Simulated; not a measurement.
# C6H12: single points with varied inputs

Aim: run C6H12 under a spread of inputs, and see what each costs and gives.

Computed with an electronic-structure code, Gaussian basis. Level: the settings change from run to run.

## 1. The relaxed structure

The geometry comes from an earlier relaxation with PBE0-D4 in a triple-zeta def2 set; it is a stationary point, not always the lowest conformer.

SMILES `C/C=C\C(C)C`, 18 atoms, charge 0, spin multiplicity 1.

Atoms are counted from 1 here; the program's logs count them from 0.

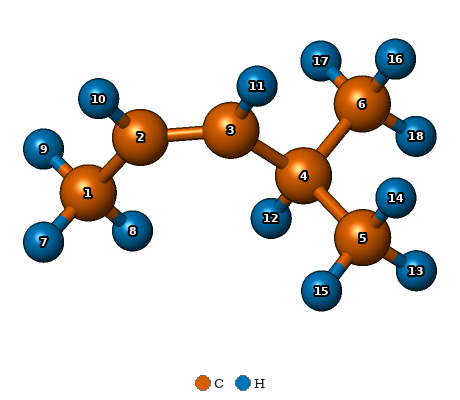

The geometry (carbon orange, hydrogen blue); atoms are numbered from 1 in the order of the file.

## 2. wB97X/def2-SVP

Set apart from the defaults: multiplicity 3, atoms shaken by 0.08 Å.

in.yaml reads:

```yaml
crystal:
  periodic: [false, false, false]
  atoms:
    - {symbol: C, position_ang: [1.302929, -1.908252, -1.109059]}
    - {symbol: C, position_ang: [1.754799, -0.631620, -0.482650]}
    - {symbol: C, position_ang: [0.913727, 0.462298, 0.204344]}
    - {symbol: C, position_ang: [-0.661945, 0.381459, 0.238298]}
    - {symbol: C, position_ang: [-1.083982, 1.627996, -0.604112]}
    - {symbol: C, position_ang: [-1.269119, 0.455733, 1.532408]}
    - {symbol: H, position_ang: [1.675941, -1.938173, -1.926481]}
    - {symbol: H, position_ang: [0.080813, -1.932524, -1.004146]}
    - {symbol: H, position_ang: [1.759033, -2.868159, -0.330778]}
    - {symbol: H, position_ang: [2.661235, -0.653849, -0.327626]}
    - {symbol: H, position_ang: [1.302248, 1.210155, 0.668810]}
    - {symbol: H, position_ang: [-1.011598, -0.591381, -0.418349]}
    - {symbol: H, position_ang: [-2.100747, 1.603549, -0.700343]}
    - {symbol: H, position_ang: [-0.597261, 2.455489, -0.074357]}
    - {symbol: H, position_ang: [-0.682875, 1.483490, -1.581015]}
    - {symbol: H, position_ang: [-0.784039, 1.351935, 2.177338]}
    - {symbol: H, position_ang: [-0.882727, -0.397549, 2.164998]}
    - {symbol: H, position_ang: [-2.317212, 0.439166, 1.723590]}
basis:
  gaussian: {orbitals: def2-SVP}
magnetization: {spin_polarized: true, initial_magnetization: 2}
hamiltonian: {xc: {name: wB97X}}
output: {forces: true}
```

On the command line:

```sh
$ dft run in.yaml --threads 2 --pin off --events-out ev --progress --plain --max-ram 32768MiB --backend cpu
```

The program printed:

```text
Functional definition: wB97X
  name "wB97X"
  cite "Chai & Head-Gordon, J. Chem. Phys. 128, 084106 (2008) doi:10.1063/1.2834918"
  cite "Becke, J. Chem. Phys. 107, 8554 (1997) doi:10.1063/1.475007"
  parameter omega = 0.3/bohr
  parameter cx = 0.157706
  parameter cx1 = 0.726479
  parameter cx2 = 1.04760
  parameter cx3 = -5.70635
  parameter cx4 = 13.2794
  parameter css1 = -4.33879
  parameter css2 = 18.2308
  parameter css3 = -31.7430
  parameter css4 = 17.2901
  parameter cos1 = 2.37031
  parameter cos2 = -11.3995
  parameter cos3 = 6.58405
  parameter cos4 = -3.78132
  # The coefficients of nought are those of the uniform gas.
  exchange = spin_sum(e_x_unif_sr(omega)*poly(b97_u_x, 1 - cx, cx1, cx2, cx3, cx4)) + cx*exact_x_sr(omega)
      + exact_x_lr(omega)
  correlation = spin_sum(e_c_pw_same_spin*poly(b97_u_same, 1, css1, css2, css3, css4))
      + integral(e_c_pw_opposite_spin*poly(b97_u_opposite, 1, cos1, cos2, cos3, cos4))
1497 factors; integrals over basis functions are off by at most 1.4e-3 eV
420 factors; integrals over basis functions are off by at most 9.1e-6 eV
mean field evaluation 1: about -6398.6546 eV, gradient 2.9e1 eV
mean field evaluation 2: about -6401.6286 eV, gradient 1.9e1 eV
mean field evaluation 4: about -6403.3689 eV, gradient 1.1e0 eV
mean field evaluation 8: about -6403.6318 eV, gradient 4.3e-2 eV
mean field evaluation 16: about -6403.6318 eV, gradient 4.6e-4 eV
mean field -6403.63179515 eV, -235.3291279342 hartree, gradient 6.7e-5 eV, S^2 2.008224; 0 other end points of the search recorded, 0 dependent functions left out
the calculation of the forces begins
reference -6403.63176175 eV, -235.3291267068 hartree; 25, 23 occupied and 119, 121 virtual orbitals, 1497 factors
Total energy: -6403.63176175 eV, -235.3291267068 hartree
Atom 0 at     1.302929    -1.908252    -1.109059 Å, force    -7.112322    -0.610276    15.031872 eV/Å
Atom 1 at     1.754799    -0.631620    -0.482650 Å, force    -9.247117    -0.073588    -1.832205 eV/Å
Atom 2 at     0.913727     0.462298     0.204344 Å, force    -5.317847    -6.296018    -2.934565 eV/Å
Atom 3 at    -0.661945     0.381459     0.238298 Å, force     1.740174    -0.889076    -5.142437 eV/Å
Atom 4 at    -1.083982     1.627996    -0.604112 Å, force     3.151285    -1.572039     1.301655 eV/Å
Atom 5 at    -1.269119     0.455733     1.532408 Å, force     2.680826     0.227774     5.775129 eV/Å
Atom 6 at     1.675941    -1.938173    -1.926481 Å, force     4.723608    -1.336778   -11.672342 eV/Å
Atom 7 at     0.080813    -1.932524    -1.004146 Å, force     3.148183    -0.473323    -0.955237 eV/Å
Atom 8 at     1.759033    -2.868159    -0.330778 Å, force    -1.367071     2.423194    -2.508302 eV/Å
Atom 9 at     2.661235    -0.653849    -0.327626 Å, force    10.281375     0.374639     1.962899 eV/Å
Atom 10 at     1.302248     1.210155     0.668810 Å, force     3.080481     5.252574     3.236860 eV/Å
Atom 11 at    -1.011598    -0.591381    -0.418349 Å, force     0.685540     2.132135     1.845373 eV/Å
Atom 12 at    -2.100747     1.603549    -0.700343 Å, force    -3.393544     0.721855     0.007249 eV/Å
Atom 13 at    -0.597261     2.455489    -0.074357 Å, force    -0.615293     0.620751    -0.354122 eV/Å
Atom 14 at    -0.682875     1.483490    -1.581015 Å, force     0.635328     0.321393    -1.217837 eV/Å
Atom 15 at    -0.784039     1.351935     2.177338 Å, force    -1.280599    -1.451594    -1.537412 eV/Å
Atom 16 at    -0.882727    -0.397549     2.164998 Å, force    -0.383748     0.333505    -0.411019 eV/Å
Atom 17 at    -2.317212     0.439166     1.723590 Å, force    -1.409259     0.294874    -0.595558 eV/Å
Dipole moment:    -0.012622    -0.020844     0.025674 e Å
```

It took 20 s on 2 threads of AMD EPYC 7R13, shared host; peak memory 0.73 GiB.

Largest force 16.641 eV/Å, dipole 0.17 D, ⟨S²⟩ 2.008.

## 3. r2SCAN50/6-31G*

Set apart from the defaults: atoms shaken by 0.08 Å, density fitting with cc-pVTZ-jkfit, a point charge of 2.00 e beside it, D3(BJ) dispersion.

in.yaml reads:

```yaml
crystal:
  periodic: [false, false, false]
  atoms:
    - {symbol: C, position_ang: [1.289418, -1.925765, -1.005602]}
    - {symbol: C, position_ang: [1.652379, -0.637606, -0.302197]}
    - {symbol: C, position_ang: [0.910713, 0.172354, 0.199185]}
    - {symbol: C, position_ang: [-0.620200, 0.296982, -0.148144]}
    - {symbol: C, position_ang: [-1.192703, 1.560064, -0.611204]}
    - {symbol: C, position_ang: [-1.224408, 0.315389, 1.580684]}
    - {symbol: H, position_ang: [1.624039, -2.095141, -2.022329]}
    - {symbol: H, position_ang: [0.210731, -1.858022, -1.144930]}
    - {symbol: H, position_ang: [1.800608, -2.762889, -0.429996]}
    - {symbol: H, position_ang: [2.757513, -0.578954, -0.120153]}
    - {symbol: H, position_ang: [1.401481, 1.119032, 0.572751]}
    - {symbol: H, position_ang: [-1.094582, -0.607765, -0.328688]}
    - {symbol: H, position_ang: [-2.123266, 1.472215, -0.641909]}
    - {symbol: H, position_ang: [-0.758821, 2.483719, -0.141685]}
    - {symbol: H, position_ang: [-0.799934, 1.591346, -1.682685]}
    - {symbol: H, position_ang: [-0.824955, 1.294375, 2.167099]}
    - {symbol: H, position_ang: [-0.922913, -0.492671, 2.054418]}
    - {symbol: H, position_ang: [-2.340269, 0.375344, 1.632879]}
basis:
  gaussian: {orbitals: "6-31G*", fitting: {mean_field: cc-pVTZ-jkfit}, point_charges: [{charge: 2.00, position_ang: [5.476, -0.379, -0.643]}]}
hamiltonian: {xc: {name: r2SCAN50}, dispersion: d3bj}
output: {forces: true}
```

Same command.

The program printed:

```text
Warning: the engine holds no damping parameters fitted to this dispersion correction and functional, so the run takes those fitted to r2scan50 beside the three-body term, which d3bj leaves out (hamiltonian.dispersion, under Limitations)
Functional definition: r2SCAN50
  name "r2SCAN50"
  cite "Bursch, Neugebauer, Ehlert & Grimme, J. Chem. Phys. 156, 134105 (2022) doi:10.1063/5.0086040"
  cite "Furness, Kaplan, Ning, Perdew & Sun, J. Phys. Chem. Lett. 11, 8208 (2020) doi:10.1021/acs.jpclett.0c02405"
  cite "Furness, Kaplan, Ning, Perdew & Sun, J. Phys. Chem. Lett. 11, 9248 (2020) doi:10.1021/acs.jpclett.0c03077"
  parent r2scan
  parameter a = 0.5
  parameter k0 = 0.174
  parameter k1 = 0.065
  parameter a1 = 4.9479
  exchange = (1 - a)*r2scan_x(k0 = k0, k1 = k1, a1 = a1) + a*exact_x
  correlation = r2scan_c
834 factors; integrals over basis functions are off by at most 1.3e-1 eV
mean field evaluation 1: about -6404.3023 eV, gradient 4.6e1 eV
mean field evaluation 2: about -6406.7471 eV, gradient 3.3e1 eV
mean field evaluation 4: about -6409.3671 eV, gradient 1.2e0 eV
mean field evaluation 8: about -6409.3743 eV, gradient 2.0e-2 eV
mean field evaluation 16: about -6409.3743 eV, gradient 1.3e-5 eV
mean field -6409.37433996 eV, -235.5401625634 hartree, gradient 1.3e-5 eV, S^2 0.000000; 0 other end points of the search recorded, 0 dependent functions left out
the calculation of the forces begins
reference -6409.37434491 eV, -235.5401627453 hartree; 24, 24 occupied and 90, 90 virtual orbitals, 834 factors
Total energy: -6409.51503218 eV, -235.5453329071 hartree
Atom 0 at     1.289418    -1.925765    -1.005602 Å, force     0.845886    -0.037587     0.602293 eV/Å
Atom 1 at     1.652379    -0.637606    -0.302197 Å, force     6.875319    -8.386653    -4.550671 eV/Å
Atom 2 at     0.910713     0.172354     0.199185 Å, force    -7.134460     9.697122     1.539231 eV/Å
Atom 3 at    -0.620200     0.296982    -0.148144 Å, force     1.268079     0.532634     9.016254 eV/Å
Atom 4 at    -1.192703     1.560064    -0.611204 Å, force    10.364698     1.498462    -3.377892 eV/Å
Atom 5 at    -1.224408     0.315389     1.580684 Å, force    -0.636889     6.224171    -2.868535 eV/Å
Atom 6 at     1.624039    -2.095141    -2.022329 Å, force     0.571424     0.702129    -0.258831 eV/Å
Atom 7 at     0.210731    -1.858022    -1.144930 Å, force     0.193700    -1.223860     0.691368 eV/Å
Atom 8 at     1.800608    -2.762889    -0.429996 Å, force    -1.816536     0.663509    -0.524902 eV/Å
Atom 9 at     2.757513    -0.578954    -0.120153 Å, force     0.478406     0.262362    -0.017898 eV/Å
Atom 10 at     1.401481     1.119032     0.572751 Å, force    -1.230980    -1.270970     0.233207 eV/Å
Atom 11 at    -1.094582    -0.607765    -0.328688 Å, force    -0.582296    -1.377034    -1.548898 eV/Å
Atom 12 at    -2.123266     1.472215    -0.641909 Å, force    -8.349961    -0.106961    -0.016585 eV/Å
Atom 13 at    -0.758821     2.483719    -0.141685 Å, force    -0.901473    -1.208264    -0.103493 eV/Å
Atom 14 at    -0.799934     1.591346    -1.682685 Å, force    -1.025945     0.693764     0.949081 eV/Å
Atom 15 at    -0.824955     1.294375     2.167099 Å, force    -0.826552    -2.500541    -1.740988 eV/Å
Atom 16 at    -0.922913    -0.492671     2.054418 Å, force     1.591563    -4.029606     2.323364 eV/Å
Atom 17 at    -2.340269     0.375344     1.632879 Å, force     1.112605    -0.077761    -0.494178 eV/Å
Dipole moment:    -0.896325     0.098200     0.010572 e Å
```

Run time: 4.3 s. Hardware: 2 threads of AMD EPYC 7R13, shared host; peak memory 0.26 GiB.

Largest force 12.137 eV/Å, dipole 4.33 D.

## 4. revPBE/6-31G*

in.yaml reads:

```yaml
crystal:
  periodic: [false, false, false]
  atoms:
    - {symbol: C, position_ang: [1.246895, -1.934814, -1.000741]}
    - {symbol: C, position_ang: [1.663371, -0.679905, -0.310659]}
    - {symbol: C, position_ang: [0.879895, 0.276681, 0.178729]}
    - {symbol: C, position_ang: [-0.615272, 0.345005, 0.165878]}
    - {symbol: C, position_ang: [-1.082817, 1.567930, -0.618758]}
    - {symbol: C, position_ang: [-1.155694, 0.380194, 1.593011]}
    - {symbol: H, position_ang: [1.674675, -1.983195, -2.007329]}
    - {symbol: H, position_ang: [0.164991, -2.030481, -1.091931]}
    - {symbol: H, position_ang: [1.617994, -2.813510, -0.463348]}
    - {symbol: H, position_ang: [2.737908, -0.546744, -0.203200]}
    - {symbol: H, position_ang: [1.364538, 1.129506, 0.654328]}
    - {symbol: H, position_ang: [-1.014547, -0.547021, -0.326195]}
    - {symbol: H, position_ang: [-2.174170, 1.633921, -0.626849]}
    - {symbol: H, position_ang: [-0.696678, 2.487001, -0.167116]}
    - {symbol: H, position_ang: [-0.733068, 1.532163, -1.652649]}
    - {symbol: H, position_ang: [-0.772437, 1.253858, 2.129299]}
    - {symbol: H, position_ang: [-0.858138, -0.510252, 2.150776]}
    - {symbol: H, position_ang: [-2.247434, 0.439672, 1.596745]}
basis:
  gaussian: {orbitals: "6-31G*"}
hamiltonian: {xc: {name: revPBE}}
output: {forces: true}
```

Same command.

The program printed:

```text
Functional definition: revPBE
  name "revPBE"
  cite "Zhang & Yang, Phys. Rev. Lett. 80, 890 (1998) doi:10.1103/PhysRevLett.80.890"
  cite "Perdew, Burke & Ernzerhof, Phys. Rev. Lett. 77, 3865 (1996) doi:10.1103/PhysRevLett.77.3865"
  parameter kappa = 1.245
  parameter beta = 0.06672455060314922
  exchange = pbe_x(kappa = kappa, mu = beta*pi^2/3)
  correlation = pbe_c(beta = beta)
1530 factors; their error is unknown
mean field evaluation 1: about -6402.3005 eV, gradient 7.3e1 eV
mean field evaluation 2: about -6389.5684 eV, gradient 9.9e1 eV
mean field evaluation 4: about -6415.4110 eV, gradient 9.4e0 eV
mean field evaluation 8: about -6415.5062 eV, gradient 4.8e-1 eV
mean field evaluation 16: about -6415.5067 eV, gradient 5.4e-5 eV
mean field -6415.50670968 eV, -235.7655229942 hartree, gradient 5.4e-5 eV, S^2 0.000000; 0 other end points of the search recorded, 0 dependent functions left out
the calculation of the forces begins
reference -6415.50674234 eV, -235.7655241944 hartree; 24, 24 occupied and 90, 90 virtual orbitals, 1530 factors
Total energy: -6415.50674234 eV, -235.7655241944 hartree
Atom 0 at     1.246895    -1.934814    -1.000741 Å, force     0.028260    -0.107229    -0.056885 eV/Å
Atom 1 at     1.663371    -0.679905    -0.310659 Å, force     0.501054    -0.447150    -0.224995 eV/Å
Atom 2 at     0.879895     0.276681     0.178729 Å, force    -0.266000     0.536666     0.279532 eV/Å
Atom 3 at    -0.615272     0.345005     0.165878 Å, force    -0.030798    -0.070215    -0.036347 eV/Å
Atom 4 at    -1.082817     1.567930    -0.618758 Å, force    -0.078576     0.145022    -0.121685 eV/Å
Atom 5 at    -1.155694     0.380194     1.593011 Å, force    -0.087947    -0.019148     0.182287 eV/Å
Atom 6 at     1.674675    -1.983195    -2.007329 Å, force     0.149863    -0.057649    -0.388721 eV/Å
Atom 7 at     0.164991    -2.030481    -1.091931 Å, force    -0.373841    -0.079430    -0.056024 eV/Å
Atom 8 at     1.617994    -2.813510    -0.463348 Å, force     0.129394    -0.360578     0.173827 eV/Å
Atom 9 at     2.737908    -0.546744    -0.203200 Å, force     0.421088     0.016531     0.023567 eV/Å
Atom 10 at     1.364538     1.129506     0.654328 Å, force     0.158937     0.320991     0.178024 eV/Å
Atom 11 at    -1.014547    -0.547021    -0.326195 Å, force    -0.173911    -0.295485    -0.164718 eV/Å
Atom 12 at    -2.174170     1.633921    -0.626849 Å, force    -0.403760     0.052479    -0.026473 eV/Å
Atom 13 at    -0.696678     2.487001    -0.167116 Å, force     0.116840     0.352046     0.131468 eV/Å
Atom 14 at    -0.733068     1.532163    -1.652649 Å, force     0.111242     0.012429    -0.386525 eV/Å
Atom 15 at    -0.772437     1.253858     2.129299 Å, force     0.113479     0.300855     0.226819 eV/Å
Atom 16 at    -0.858138    -0.510252     2.150776 Å, force     0.090752    -0.318076     0.229227 eV/Å
Atom 17 at    -2.247434     0.439672     1.596745 Å, force    -0.406075     0.017939     0.037622 eV/Å
Dipole moment:    -0.024542    -0.040516    -0.022587 e Å
```

Wall time 3.2 s (2 threads of AMD EPYC 7R13, shared host).

Largest force 0.708 eV/Å, dipole 0.25 D.

## 5. r2SCAN/aug-cc-pVTZ

Options: charge +1, multiplicity 2, atoms shaken by 0.15 Å, D4 dispersion, relativity set to none.

in.yaml reads:

```yaml
crystal:
  periodic: [false, false, false]
  atoms:
    - {symbol: C, position_ang: [1.256501, -2.265497, -1.061933]}
    - {symbol: C, position_ang: [1.698474, -0.917112, -0.321848]}
    - {symbol: C, position_ang: [0.939450, 0.469909, 0.446107]}
    - {symbol: C, position_ang: [-0.816504, 0.485892, 0.344079]}
    - {symbol: C, position_ang: [-1.203315, 1.298036, -0.521345]}
    - {symbol: C, position_ang: [-1.049411, 0.346088, 1.497334]}
    - {symbol: H, position_ang: [1.650281, -1.863436, -1.847242]}
    - {symbol: H, position_ang: [0.256031, -2.082706, -1.226014]}
    - {symbol: H, position_ang: [1.487301, -2.836950, -0.624547]}
    - {symbol: H, position_ang: [2.805023, -0.338017, -0.323441]}
    - {symbol: H, position_ang: [1.424187, 1.407733, 0.428486]}
    - {symbol: H, position_ang: [-0.859715, -0.528430, -0.241300]}
    - {symbol: H, position_ang: [-2.338400, 1.820233, -0.697328]}
    - {symbol: H, position_ang: [-0.756570, 2.476879, -0.289086]}
    - {symbol: H, position_ang: [-0.590702, 1.279565, -1.747546]}
    - {symbol: H, position_ang: [-0.824436, 1.224526, 2.400052]}
    - {symbol: H, position_ang: [-1.245113, -0.321046, 2.072324]}
    - {symbol: H, position_ang: [-2.430595, 0.683840, 1.638133]}
basis:
  gaussian: {orbitals: aug-cc-pVTZ}
total_charge: 1
magnetization: {spin_polarized: true, initial_magnetization: 1}
hamiltonian: {xc: {name: r2SCAN}, dispersion: d4, pseudopotentials: {relativity: none}}
output: {forces: true}
```

On the command line:

```sh
$ dft run in.yaml --threads 2 --pin off --events-out ev --progress --plain --max-ram 32768MiB --backend cuda --devices 0, --max-vram 18GiB
```

The program printed:

```text
Functional definition: r2SCAN
  name "r2SCAN"
  cite "Furness, Kaplan, Ning, Perdew & Sun, J. Phys. Chem. Lett. 11, 8208 (2020) doi:10.1021/acs.jpclett.0c02405"
  cite "Furness, Kaplan, Ning, Perdew & Sun, J. Phys. Chem. Lett. 11, 9248 (2020) doi:10.1021/acs.jpclett.0c03077"
  parent r2scan
  parameter k0 = 0.174
  parameter k1 = 0.065
  parameter a1 = 4.9479
  exchange = r2scan_x(k0 = k0, k1 = k1, a1 = a1)
  correlation = r2scan_c
1950 factors; their error is unknown
mean field evaluation 1: about -6342.7337 eV, gradient 1.0e2 eV
mean field evaluation 2: about -6076.3486 eV, gradient 2.0e2 eV
mean field evaluation 4: about -6376.3193 eV, gradient 4.5e1 eV
mean field evaluation 8: about -6389.8807 eV, gradient 2.5e0 eV
mean field evaluation 16: about -6389.9628 eV, gradient 5.2e-2 eV
mean field evaluation 32: about -6389.9011 eV, gradient 3.4e-5 eV
mean field evaluation 64: about -6389.8549 eV, gradient 2.5e0 eV
mean field -6389.90107408 eV, -234.8245332418 hartree, gradient 3.4e-5 eV, S^2 0.806584; 7 other end points of the search recorded, 0 dependent functions left out
the calculation of the forces begins
reference -6389.90109972 eV, -234.8245341841 hartree; 24, 23 occupied and 528, 529 virtual orbitals, 1950 factors
Total energy: -6389.99058173 eV, -234.8278225873 hartree
Atom 0 at     1.256501    -2.265497    -1.061933 Å, force   -10.374484    27.236716   -11.839015 eV/Å
Atom 1 at     1.698474    -0.917112    -0.321848 Å, force     0.892477     5.979974     3.329504 eV/Å
Atom 2 at     0.939450     0.469909     0.446107 Å, force    -1.617612    -6.201040    -3.897732 eV/Å
Atom 3 at    -0.816504     0.485892     0.344079 Å, force    10.210550    -9.658473   -11.931652 eV/Å
Atom 4 at    -1.203315     1.298036    -0.521345 Å, force    -2.705243    15.908572   -12.744502 eV/Å
Atom 5 at    -1.049411     0.346088     1.497334 Å, force    -6.278481     9.841882    16.723960 eV/Å
Atom 6 at     1.650281    -1.863436    -1.847242 Å, force     3.255182     0.336047    -5.647974 eV/Å
Atom 7 at     0.256031    -2.082706    -1.226014 Å, force    -2.535039    -0.601521     0.077006 eV/Å
Atom 8 at     1.487301    -2.836950    -0.624547 Å, force    10.195763   -25.343464    17.658429 eV/Å
Atom 9 at     2.805023    -0.338017    -0.323441 Å, force    -2.541735    -2.524416    -0.700449 eV/Å
Atom 10 at     1.424187     1.407733     0.428486 Å, force     0.922321     1.081070     0.729394 eV/Å
Atom 11 at    -0.859715    -0.528430    -0.241300 Å, force    -0.228024     0.566845     1.213891 eV/Å
Atom 12 at    -2.338400     1.820233    -0.697328 Å, force     2.589190    -2.447036     0.673810 eV/Å
Atom 13 at    -0.756570     2.476879    -0.289086 Å, force    -0.907739    -2.529685    -0.118718 eV/Å
Atom 14 at    -0.590702     1.279565    -1.747546 Å, force    -2.267802    -0.503782     3.670289 eV/Å
Atom 15 at    -0.824436     1.224526     2.400052 Å, force    -0.069715    -1.368553    -2.697537 eV/Å
Atom 16 at    -1.245113    -0.321046     2.072324 Å, force    -0.993279    -9.465601     5.826570 eV/Å
Atom 17 at    -2.430595     0.683840     1.638133 Å, force     2.453670    -0.307537    -0.325273 eV/Å
Dipole moment:     0.280221    -0.098749    -0.039831 e Å
```

Wall time 40 s (1 × H100 (card shared with other runs) with 2 threads of AMD EPYC 7R13, shared host); peak host memory 1.3 GiB.

Largest force 32.528 eV/Å, ⟨S²⟩ 0.807.

(Continued in part 2 of 2.)
